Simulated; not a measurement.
## BF$_{3}$: geometry relaxation

System: BF$_{3}$.
Method: RKS PBE0-D4/def2-TZVP.

Figures and captions count atoms from 1; the log counts them from 0 in places.

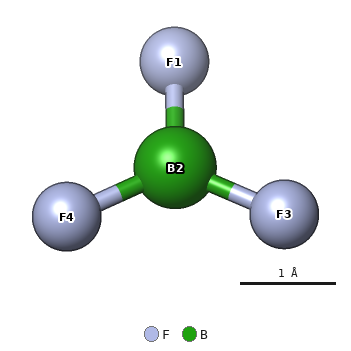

Figure 1. The starting structure (ball-and-stick view, seen at a tilt; atoms are numbered from 1 in the order of the input). Bond lengths as drawn: B–F 1.30 to 1.35 Å.

Input:
```yaml
crystal:
  periodic: [false, false, false]
  atoms:
    - {symbol: F, position_ang: [-0.001394, -0.113202, -0.503664]}
    - {symbol: B, position_ang: [0.003083, 0.170270, 0.812557]}
    - {symbol: F, position_ang: [0.166617, -0.809046, 1.646655]}
    - {symbol: F, position_ang: [-0.156671, 1.406660, 1.169908]}
basis:
  gaussian: {orbitals: def2-TZVP}
hamiltonian: {xc: pbe0, dispersion: d4}
relax: {f_tol: 0.005, max_steps: 200}
```

Launch command:
```bash
dft run in.yaml --threads 4 --pin off --events-out ev --progress --plain --max-ram 9574MiB
```

The program's output:
```
Functional definition: PBE0
  name "PBE0"
  cite "Adamo & Barone, J. Chem. Phys. 110, 6158 (1999) doi:10.1063/1.478522"
  cite "Perdew, Burke & Ernzerhof, Phys. Rev. Lett. 77, 3865 (1996) doi:10.1103/PhysRevLett.77.3865"
  parent pbe
  parameter a = 0.25
  parameter kappa = 0.804
  parameter beta = 0.06672455060314922
  exchange = (1 - a)*pbe_x(kappa = kappa, mu = beta*pi^2/3) + a*exact_x
  correlation = pbe_c(beta = beta)
637 factors; their error is unknown
mean field evaluation 1: about -8824.4902 eV, gradient 4.5e1 eV
mean field evaluation 2: about -8822.4452 eV, gradient 6.1e1 eV
mean field evaluation 4: about -8827.0103 eV, gradient 8.1e-1 eV
mean field evaluation 8: about -8827.0494 eV, gradient 1.0e-2 eV
mean field -8827.04938243 eV, -324.3880816153 hartree, gradient 3.3e-5 eV, S^2 0.000000; 0 other end points of the search recorded, 0 dependent functions left out
the calculation of the forces begins
reference -8827.04940575 eV, -324.3880824723 hartree; 16, 16 occupied and 108, 108 virtual orbitals, 637 factors
relax step   1: F+E_penalty+E_count = -8827.08234893 eV  Δ(F+E_penalty+E_count) = +0.000e0 eV  max|allowed force component| = 2.173e0 eV/Å  Δτ_max = 0.0000 Å  (22 SCF iters, accepted)
these checks for a lower state are left out or cut short: starts, cluster_reference, orbital_swaps, neighbouring_geometries, increment
637 factors; their error is unknown
mean field evaluation 16: about -8827.0763 eV, gradient 1.6e-1 eV
mean field -8827.07636416 eV, -324.3890731757 hartree, gradient 1.3e-5 eV, S^2 0.000000; 0 other end points of the search recorded, 0 dependent functions left out
the calculation of the forces begins
reference -8827.07638744 eV, -324.3890740313 hartree; 16, 16 occupied and 108, 108 virtual orbitals, 637 factors
relax step   2: F+E_penalty+E_count = -8827.10933280 eV  Δ(F+E_penalty+E_count) = -2.698e-2 eV  max|allowed force component| = 1.284e0 eV/Å  Δτ_max = 0.0112 Å  (26 SCF iters, accepted)
these checks for a lower state are left out or cut short: starts, cluster_reference, orbital_swaps, neighbouring_geometries, increment
637 factors; their error is unknown
mean field -8827.09230779 eV, -324.3896590934 hartree, gradient 1.2e-5 eV, S^2 0.000000; 0 other end points of the search recorded, 0 dependent functions left out
the calculation of the forces begins
reference -8827.09233106 eV, -324.3896599483 hartree; 16, 16 occupied and 108, 108 virtual orbitals, 637 factors
relax step   3: F+E_penalty+E_count = -8827.12528285 eV  Δ(F+E_penalty+E_count) = -1.595e-2 eV  max|allowed force component| = 5.877e-2 eV/Å  Δτ_max = 0.0205 Å  (26 SCF iters, accepted)
these checks for a lower state are left out or cut short: starts, cluster_reference, orbital_swaps, neighbouring_geometries, increment
637 factors; their error is unknown
mean field evaluation 32: about -8827.0924 eV, gradient 1.3e-3 eV
mean field -8827.09240374 eV, -324.3896626192 hartree, gradient 1.3e-5 eV, S^2 0.000000; 0 other end points of the search recorded, 0 dependent functions left out
the calculation of the forces begins
reference -8827.09242699 eV, -324.3896634739 hartree; 16, 16 occupied and 108, 108 virtual orbitals, 637 factors
relax step   4: F+E_penalty+E_count = -8827.12537553 eV  Δ(F+E_penalty+E_count) = -9.268e-5 eV  max|allowed force component| = 2.876e-3 eV/Å  Δτ_max = 0.0012 Å  (28 SCF iters, accepted)
```

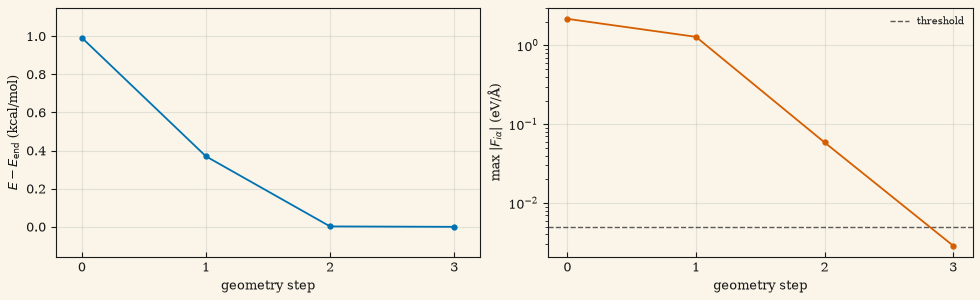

Figure 2. Progress of the relaxation, step by step (the first geometry is step 0 here and step 1 in the log).

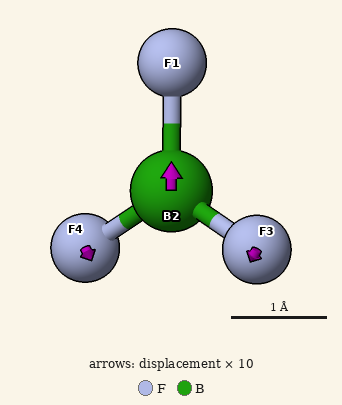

Figure 3. The starting structure with the displacements as pink arrows, magnified 10 times (ball-and-stick view, seen at a tilt). The two geometries are laid on each other by the best rigid fit. Over 3 geometry steps the energy falls by 0.99 kcal/mol. Largest force component: 2.2 eV/Å at the start, 0.0029 eV/Å at the end. B2 moves most after the best rigid fit: 0.032 Å. By element the largest moves are B 0.032 Å, F 0.017 Å. Among the contacts that change: F1–B2 1.346 → 1.311 Å, B2–F3 1.297 → 1.311 Å. Among the angles that change: F3–B2–F4 123.9° → 120.0°. (Atoms are counted from 1 in the order of the input.)

```
637 factors; their error is unknown
mean field -8827.09240374 eV, -324.3896626192 hartree, gradient 2.5e-5 eV, S^2 0.000000; 1 other end points of the search recorded, 0 dependent functions left out
the calculation of the forces begins
reference -8827.09242699 eV, -324.3896634739 hartree; 16, 16 occupied and 108, 108 virtual orbitals, 637 factors
Total energy: -8827.12539879 eV, -324.3908751651 hartree
Atom 0 at    -0.001378    -0.112624    -0.500291 Å, force    -0.000013    -0.000596    -0.002876 eV/Å
Atom 1 at     0.002909     0.163673     0.781369 Å, force     0.000009     0.000045     0.000441 eV/Å
Atom 2 at     0.165397    -0.797154     1.658562 Å, force     0.000228    -0.001271     0.001556 eV/Å
Atom 3 at    -0.155293     1.400788     1.185815 Å, force    -0.000224     0.001822     0.000879 eV/Å
Dipole moment:    -0.000000     0.000002    -0.000002 e Å
```

Trajectory as extended XYZ (Å, eV, eV/Å), 4 frames, from step=1 to step=4:
```
4
Properties=species:S:1:pos:R:3:forces:R:3 step=1 energy=-8827.08235
F    -0.0014   -0.1132   -0.5037    0.0046   0.2460   1.1528
B     0.0031    0.1703    0.8126   -0.0094  -0.4610  -2.1734
F     0.1666   -0.8090    1.6467    0.0479  -0.2044   0.5775
F    -0.1567    1.4067    1.1699   -0.0431   0.4193   0.4431
4
Properties=species:S:1:pos:R:3:forces:R:3 step=2 energy=-8827.10933
F    -0.0011   -0.1121   -0.4986   -0.0031   0.1318   0.6222
B     0.0023    0.1679    0.8017    0.0099  -0.2703  -1.2845
F     0.1669   -0.8082    1.6495    0.0129  -0.0424   0.3551
F    -0.1564    1.4072    1.1729   -0.0197   0.1809   0.3071
4
Properties=species:S:1:pos:R:3:forces:R:3 step=3 energy=-8827.12528
F    -0.0014   -0.1124   -0.4991    0.0009  -0.0124  -0.0588
B     0.0031    0.1637    0.7816   -0.0033  -0.0016  -0.0048
F     0.1653   -0.7967    1.6578    0.0079  -0.0390   0.0417
F    -0.1553    1.4000    1.1853   -0.0055   0.0530   0.0218
4
Properties=species:S:1:pos:R:3:forces:R:3 step=4 energy=-8827.12538
F    -0.0014   -0.1126   -0.5003    0.0000  -0.0006  -0.0029
B     0.0029    0.1637    0.7814    0.0000   0.0000   0.0004
F     0.1654   -0.7972    1.6586    0.0002  -0.0013   0.0016
F    -0.1553    1.4008    1.1858   -0.0002   0.0018   0.0009
```

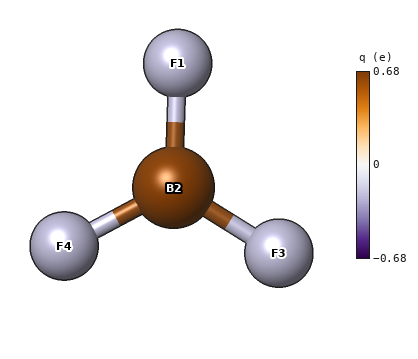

Figure 4. Mulliken charges, as the colour of each atom (ball-and-stick view, seen on its broad side; atoms are numbered from 1 in the order of the input; Mulliken charges depend strongly on the basis). By element: F −0.22 and B +0.65 e.

Results in brief:

| quantity | value |
| --- | --- |
| outcome | converged |
| total energy | −8827.1254 eV |
| mean-field energy | −8827.0924 eV |
| dispersion energy | −0.0330 eV |
| SCF solution under orbital rotations | stable |
| largest force (length of the vector) at the end | 0.003 eV/Å |
| dipole moment | 0.00 D |
| hardware | 4 threads of Arm Neoverse V2, 23 GiB of memory available, shared host |
| wall time | 2.9 s (CPU time 10 s) |
| peak memory | 0.42 GiB |
